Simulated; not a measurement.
# Relaxation around Sb on the P site in BP

Sb on the P site in BP, a crystal with space group F4̄3m: charge state −1, in a supercell of 54 atoms whose total spin moment was set to 1 μB. The atoms were relaxed with r²SCAN.

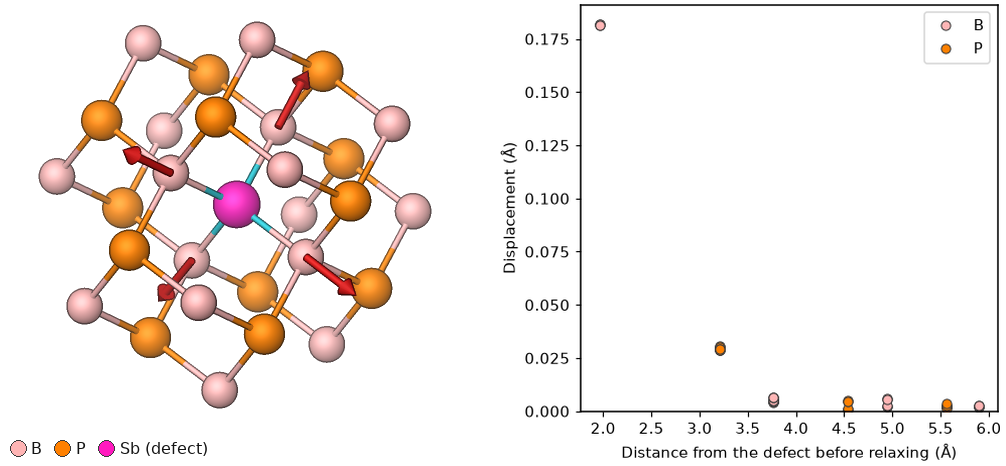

Left: the surroundings of the defect before relaxing, with arrows 8 times as long as the displacements. Right: how far each other atom moves.

The nearest neighbours of the Sb atom are four B. Their distance from it grows from 1.96 to 2.15 Å on average. The largest displacement of another atom is 0.18 Å; beyond 4.8 Å, half the shortest distance between a defect and its periodic image, no atom moves by more than 0.01 Å.

Cost of the run (relaxation of atoms, r2SCAN, spin-polarised, B27SbP26, 54 atoms, charge -1, k-mesh 2×2×2, cutoff 500 eV): 6.3 min of wall time on 4 threads of Arm Neoverse V1, shared host.
